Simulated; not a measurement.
LiMg16O16 (charge +1): single-point calculation (part 1 of 2)

System: LiMg16O16 (defect cell, 33 atoms in the cell, total charge +1).
Method: DFT, PBE, plane waves, PAW, no spin polarisation.

The structure derives from a Materials Project entry.

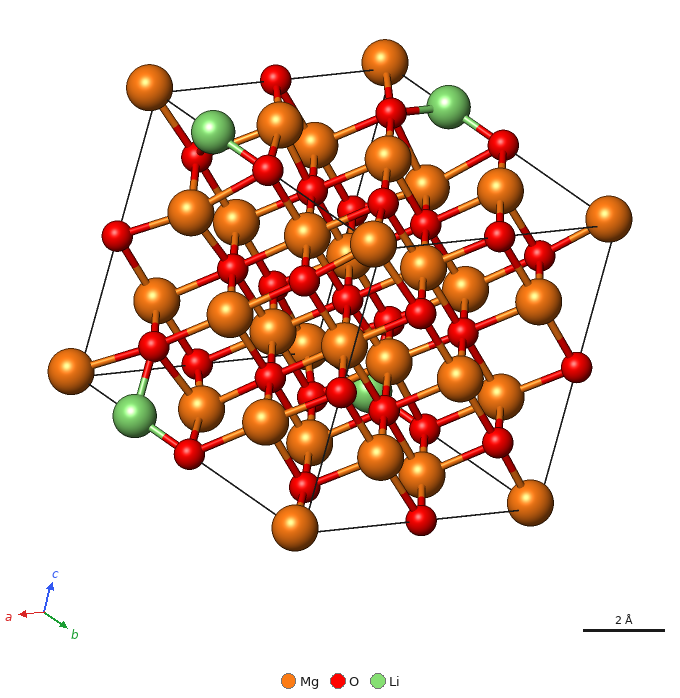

Figure 1. The input geometry (ball-and-stick view of the cell of the calculation, seen at an oblique angle).

Summary

| quantity | value |
| --- | --- |
| outcome | converged |
| electrons treated | 258 |
| free energy | −40119.3895 eV |
| Fermi energy | 10.643 eV |
| gap on the k-point mesh | 5.95 eV |
| largest force (length of the vector) | 0.005 eV/Å |
| hardware | 8 threads of Arm Neoverse V2, 24 GiB of memory available, shared host |
| wall time | 4.2 s (CPU time 32 s) |
| peak memory | 1.2 GiB |

Remarks

Settings chosen away from the usual ones: scf.mixing.algorithm set to anderson; scf.mixing.beta set to 0.2; scf.mixing.ndim set to 8; basis.ecutrho_ratio set to 4.

Input
```yaml
crystal:
  lattice:
    - [-4.2535896552, -4.2535896552, 4.2535896552]
    - [4.2535896552, 4.2535896552, 4.2535896552]
    - [-4.2535896552, 4.2535896552, -4.2535896552]
  atoms:
    - { symbol: Mg, position: [0.7467832594, 0.4939314337, 0.7477228405] }
    - { symbol: Mg, position: [-0.0011007109, 0.5017943911, 0.4962968559] }
    - { symbol: Mg, position: [0.754624861, 0.7531627449, 0.5033962743] }
    - { symbol: Mg, position: [0.2830471465, 0.5337277007, 0.2840285633] }
    - { symbol: Mg, position: [-0.0011317683, 0.7460386005, 0.2519526699] }
    - { symbol: Mg, position: [0.7467432929, -0.0025390525, 0.2441315475] }
    - { symbol: Mg, position: [0.4953421858, 0.5017606572, -0.0001470832] }
    - { symbol: Mg, position: [0.2510565755, 0.7460579811, -0.0001793467] }
    - { symbol: Mg, position: [-0.0010971926, -0.0344562474, -0.0001246941] }
    - { symbol: Mg, position: [0.7147777619, 0.2495477649, -0.0001684457] }
    - { symbol: Mg, position: [0.5024628581, 0.7531418517, 0.7555530477] }
    - { symbol: Mg, position: [0.2432228295, -0.0025470704, 0.7476957984] }
    - { symbol: Mg, position: [-0.0011438144, 0.2495734396, 0.7156708639] }
    - { symbol: Mg, position: [0.5024680929, 0.0053097429, 0.5033667943] }
    - { symbol: Mg, position: [0.2510991828, 0.2496157968, 0.4963062621] }
    - { symbol: Mg, position: [0.4953641557, 0.2496185887, 0.2520381665] }
    - { symbol: O, position: [-0.0011222948, 0.4939405248, -0.0001710902] }
    - { symbol: O, position: [0.2501395061, 0.5008376179, 0.7462458085] }
    - { symbol: O, position: [-0.0010898734, 0.74483043, 0.7486097855] }
    - { symbol: O, position: [0.5037549485, 0.5031918527, 0.5047047441] }
    - { symbol: O, position: [0.2525061519, 0.7544270803, 0.5046766614] }
    - { symbol: O, position: [-0.0010930677, -0.0016487359, 0.495019512] }
    - { symbol: O, position: [0.7453433437, 0.500860776, 0.2511180133] }
    - { symbol: O, position: [0.5037073581, 0.7544449626, 0.253433948] }
    - { symbol: O, position: [0.250156437, -0.0039457765, 0.2510952907] }
    - { symbol: O, position: [-0.0010885398, 0.2496223809, 0.2441544047] }
    - { symbol: O, position: [0.7476987002, 0.7448268519, -0.00012697] }
    - { symbol: O, position: [0.4940776601, -0.0016434753, -0.0001644231] }
    - { symbol: O, position: [0.2432132893, 0.249676445, -9.62501e-05] }
    - { symbol: O, position: [0.7546426899, 0.0053573504, 0.755575011] }
    - { symbol: O, position: [0.4941078402, 0.2496015868, 0.748587345] }
    - { symbol: O, position: [0.7476786216, 0.2496181139, 0.4950303903] }
    - { symbol: Li, position: [-0.0010460641, 0.2497366099, -0.0001333106] }
  host:
    lattice:
      - [0.0, 2.1267948276, 2.1267948276]
      - [2.1267948276, 0.0, 2.1267948276]
      - [2.1267948276, 2.1267948276, 0.0]
    atoms:
      - { symbol: Mg, position: [0.0, 0.0, 0.0] }
      - { symbol: O, position: [0.5, 0.5, 0.5] }
total_charge: 1
basis:
  ecutwfc: 420
  xc_grid: 2
  ecutrho_ratio: 4
kpoints:
  mp_grid: { grid: [2, 2, 2], shift: [0.5, 0.5, 0.5] }
hamiltonian:
  xc: pbe
scf:
  occupations: { method: gaussian, width: 0.02 }
  mixing: { algorithm: anderson, beta: 0.2, ndim: 8 }
output:
  forces: true
  eigenvalues: true
```

Launch command:
```bash
dft run input.yaml --threads 8 --pin off --max-ram 16384MiB --backend cpu --events-out ev --progress --plain --runs-dir out
```

What the program printed
```
Engine: dft, aarch64-unknown-linux-gnu
Pseudopotentials: kind: paw
Pseudopotential: Mg, paw, valence charge 10, recommended cutoff 420 eV (normal), Mg.paw
Pseudopotential: O, paw, valence charge 6, recommended cutoff 420 eV (normal), O.paw
Pseudopotential: Li, paw, valence charge 3, recommended cutoff 420 eV (normal), Li.paw
Functional definition: PBE
  parameter kappa = 0.804
  parameter beta = 0.06672455060314922
  exchange = pbe_x(kappa = kappa, mu = beta*pi^2/3)
  correlation = pbe_c(beta = beta)
Crystal: 33 atoms, lattice volume = 307.841 Å³
Basis set: ecut = 420 eV, 6051 PW (Γ), exchange–correlation on 100×100×100 points (8 copies of the dense FFT grid, shifted against one another)
Bands: 162, of which v1, the nominal top of the filled ones, is band 129 counted from 1 (128 counted from 0)
Symmetry: 1 space group operations
Space group: P1 (ITA 1), of the structure as read, at distance tolerance 6.8e-5 Å
k-points: 4 of 8 (time reversal used)
Non-local potential: Mg, projectors of the file, l = 0: 3, l = 1: 2, l = 2: 1
Non-local potential: O, projectors of the file, l = 0: 2, l = 1: 2, l = 2: 1
Non-local potential: Li, projectors of the file, l = 0: 3, l = 1: 2, l = 2: 1
PAW form: soft (Blöchl's): semilocal exchange-correlation on the pseudo side does not see the compensation charge
PAW one-centre angular grid: Mg, 110 points (default); XC on 64 Gauss nodes
PAW one-centre angular grid: O, 110 points (default); XC on 64 Gauss nodes
PAW one-centre angular grid: Li, 110 points (default); XC on 64 Gauss nodes
Initial density: superposition of atomic densities (neutral atoms scaled as one to the charged cell's electrons: chi_scale 0, normalization atom), corrected by the library's trained network
Initial wavefunctions: pseudopotential atomic-orbital guess
Functional: x = pbe(κ = 0.804, μ = 0.2195149727645171), c = pbe(β = 0.06672455060314922)
SCF iter   1: F=—  HF=-40119.490580 eV  |F-HF|=—  |Δ(HF+E_count)|=         —  Δρ=1.14e-2  dr2=2.38e-1  ethr=1.77e-3  ⟨swp⟩=6.0  Hψ=2767  notcnv=0  defer=6
preconditioner: auto → Resta (q_TF=auto, 2.649 Å⁻¹)  ε∞=3.3  [insulator: Δε(μ)=5.923 eV  Ē_g=15.623 eV  σ=0.020 eV  W_gap=1.00  n_scr=86 (ndim 8)  ℏωp=23.9 eV  f_vac=0.000  D(μ)=0.00/eV (n_scr^D=0)  ε∞_Penn≈3.3]
SCF iter   2: F=—  HF=-40119.448586 eV  |F-HF|=—  |Δ(HF+E_count)|=   4.20e-2  Δρ=8.71e-3  dr2=1.45e-1  ethr=9.22e-5  ⟨swp⟩=2.0  Hψ=779  notcnv=0  defer=100  κ⁻¹=1.0e0(r=1)
SCF iter   3: F=—  HF=-40119.392950 eV  |F-HF|=—  |Δ(HF+E_count)|=   5.56e-2  Δρ=2.20e-3  dr2=1.37e-2  ethr=5.64e-5  ⟨swp⟩=2.0  Hψ=1026  notcnv=0  defer=49  κ⁻¹=6.3e-4(r=2)
automatic band count: iteration 3 solves 149 bands in place of 162: the levels show a gap, and the empty bands left out lie too high to hold charge; the band table lists the bands solved (type scf.n_extra_bands for more)
SCF iter   4: F=—  HF=-40119.390271 eV  |F-HF|=—  |Δ(HF+E_count)|=   2.68e-3  Δρ=1.20e-3  dr2=1.73e-3  ethr=5.33e-6  ⟨swp⟩=2.0  Hψ=920  notcnv=0  defer=49  κ⁻¹=2.8e-5(r=3)
SCF iter   5: F=—  HF=-40119.389598 eV  |F-HF|=—  |Δ(HF+E_count)|=   6.73e-4  Δρ=5.91e-4  dr2=6.66e-4  ethr=6.71e-7  ⟨swp⟩=2.0  Hψ=1063  notcnv=0  defer=49  κ⁻¹=2.4e-5(r=4)
SCF iter   6: F=—  HF=-40119.389731 eV  |F-HF|=—  |Δ(HF+E_count)|=   1.33e-4  Δρ=1.72e-4  dr2=6.48e-5  ethr=2.58e-7  ⟨swp⟩=2.0  Hψ=1063  notcnv=0  defer=49  κ⁻¹=1.7e-7(r=5)
SCF iter   7: F=—  HF=-40119.389519 eV  |F-HF|=—  |Δ(HF+E_count)|=   2.12e-4  Δρ=5.56e-5  dr2=5.74e-6  ethr=2.51e-8  ⟨swp⟩=2.0  Hψ=1063  notcnv=0  defer=49  κ⁻¹=4.6e-8(r=6)
SCF iter   8: F=—  HF=-40119.389529 eV  |F-HF|=—  |Δ(HF+E_count)|=   1.09e-5  Δρ=5.45e-5  dr2=4.58e-6  ethr=2.22e-9  ⟨swp⟩=2.0  Hψ=1063  notcnv=0  defer=49  κ⁻¹=3.7e-8(r=7)
SCF iter   9: F=—  HF=-40119.389531 eV  |F-HF|=—  |Δ(HF+E_count)|=   1.07e-6  Δρ=8.38e-6  dr2=1.59e-7  ethr=1.77e-9  ⟨swp⟩=2.0  Hψ=1063  notcnv=0  defer=49  κ⁻¹=9.2e-9(r=7)
SCF iter  10: F=—  HF=-40119.389530 eV  |F-HF|=—  |Δ(HF+E_count)|=   5.40e-7  Δρ=3.51e-6  dr2=1.36e-8  ethr=3.88e-11  ⟨swp⟩=9.8  Hψ=2354  notcnv=0  κ⁻¹=2.6e-8(r=7)
SCF iter  11: F=-40119.389530 eV  HF=-40119.389530 eV  |F-HF|=7.42e-10  |Δ(HF+E_count)|=   8.65e-8  Δρ=1.82e-6  dr2=3.75e-9  ethr=5.25e-12  ⟨swp⟩=3.0  Hψ=1644  notcnv=0
SCF 1 converged in 11 iterations: F = -40119.389530 eV  dr2 = 3.75e-9
  greatest PAW one-centre occupation: 1.001 electrons in one spin orbital (limit 2), on the Li atom at site 32 (counted from 0), in its partial waves of l = 0
```

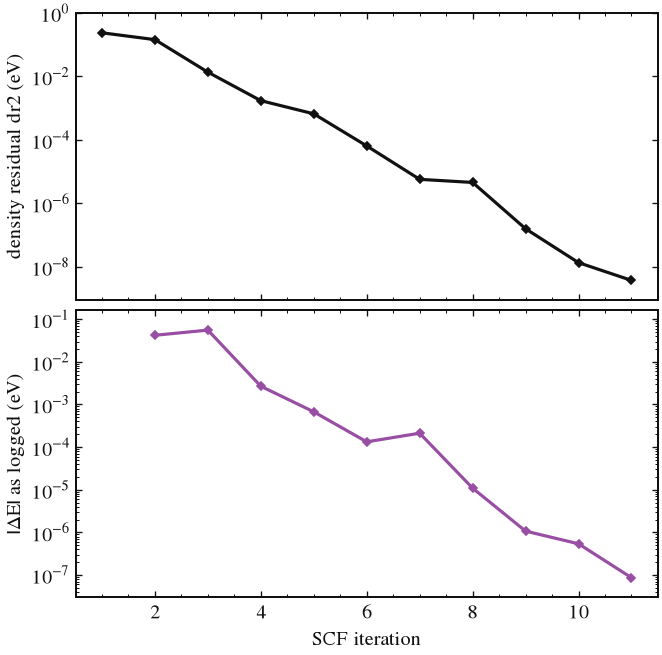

Figure 2. Convergence of the self-consistent field: density residual dr2 and size of the energy change against the SCF iteration. The residual falls at every step.

```
SCF converged after 11 iterations
Stability not checked: this state was not tested for a lower state beside it, because the mixer in use, unlike msr1, does not test its closes by its own steps (another_mixer; see scf.mixing.algorithm and scf.lower_state_search)
Free energy (F): -40119.389530 eV
Harris-Foulkes:  -40119.389530 eV  (|F-HF|=7.42e-10)
Internal energy: -40119.389530 eV  (E = F + TS)
E sigma→0 (E₀):  -40119.389530 eV
Fermi energy:    10.643464 eV
--- Per-component energies (eV) ---
  E_band       = -4802.354853
  E_kinetic    = 4101.082217
  E_local      = -25920.705901  (includes V_loc(G=0)·N_el)
  E_nonlocal   = 2250.433616
  E_hartree    = 8972.143002
  E_xc         = -1686.288384
  E_vxc        = -2160.772006  (∫ρ·V_xc dr)
  E_paw        = -7222.836827  (= ΣΔE_a)
  E_vpaw       = -1016.717331  (= ΣTr[D̂ρ^β])
  E_aug_tail   = 0.039558  (compensation charges beyond the density's cutoff)
  E_ewald      = -20613.256810
  E_smearing   = -0.000000  (= −TS)
  E_closure    = 0.000000  (closes the sum)
  E_deformation_potential = 18.352387  (in the stress; not in F)
  Σ components = -40119.389530   (vs F -40119.389530, Δ=0.00e0)
--- Forces (eV/Å), atoms counted from 1 ---
  atom   1  Mg     0.00171605    -0.00017368    -0.00037128
  atom   2  Mg    -0.00145318     0.00048026    -0.00029567
  atom   3  Mg    -0.00009355    -0.00072239     0.00014144
  atom   4  Mg     0.00060956     0.00003830     0.00297910
  atom   5  Mg    -0.00270565     0.00245736     0.00108208
  atom   6  Mg    -0.00150098     0.00002053    -0.00162011
  atom   7  Mg    -0.00056634    -0.00054849     0.00157206
  atom   8  Mg    -0.00008327     0.00151229     0.00000243
  atom   9  Mg    -0.00017216    -0.00146449     0.00179631
  atom  10  Mg     0.00265443     0.00354833     0.00103778
  atom  11  Mg     0.00051600     0.00041620    -0.00101443
  atom  12  Mg     0.00162270    -0.00071049     0.00016564
  atom  13  Mg    -0.00186286    -0.00068715     0.00239364
  atom  14  Mg     0.00155708     0.00154587    -0.00188735
  atom  15  Mg    -0.00110091     0.00101407    -0.00253777
  atom  16  Mg    -0.00030672    -0.00119076     0.00122494
  atom  17  O     -0.00197027    -0.00104451    -0.00035177
  atom  18  O     -0.00119825     0.00132581    -0.00058031
  atom  19  O     -0.00098014    -0.00003625    -0.00012633
  atom  20  O      0.00116535     0.00002725     0.00064452
  atom  21  O      0.00120034     0.00051542    -0.00036253
  atom  22  O      0.00004045     0.00094700     0.00026822
  atom  23  O      0.00178266    -0.00264878    -0.00014872
  atom  24  O     -0.00096738    -0.00187518     0.00024863
  atom  25  O      0.00045323    -0.00034777     0.00039784
  atom  26  O      0.00249382    -0.00193680     0.00233204
  atom  27  O      0.00215014     0.00040734    -0.00246109
  atom  28  O     -0.00086235     0.00016855    -0.00000887
  atom  29  O     -0.00004434    -0.00205432    -0.00008870
  atom  30  O     -0.00115500     0.00085278     0.00046035
  atom  31  O     -0.00095707     0.00216473    -0.00117925
  atom  32  O      0.00140509     0.00009448    -0.00032595
  atom  33  Li    -0.00138702    -0.00209575    -0.00338571
  max |Σ_I F_I| component: 1.18e-6 eV/Å
```
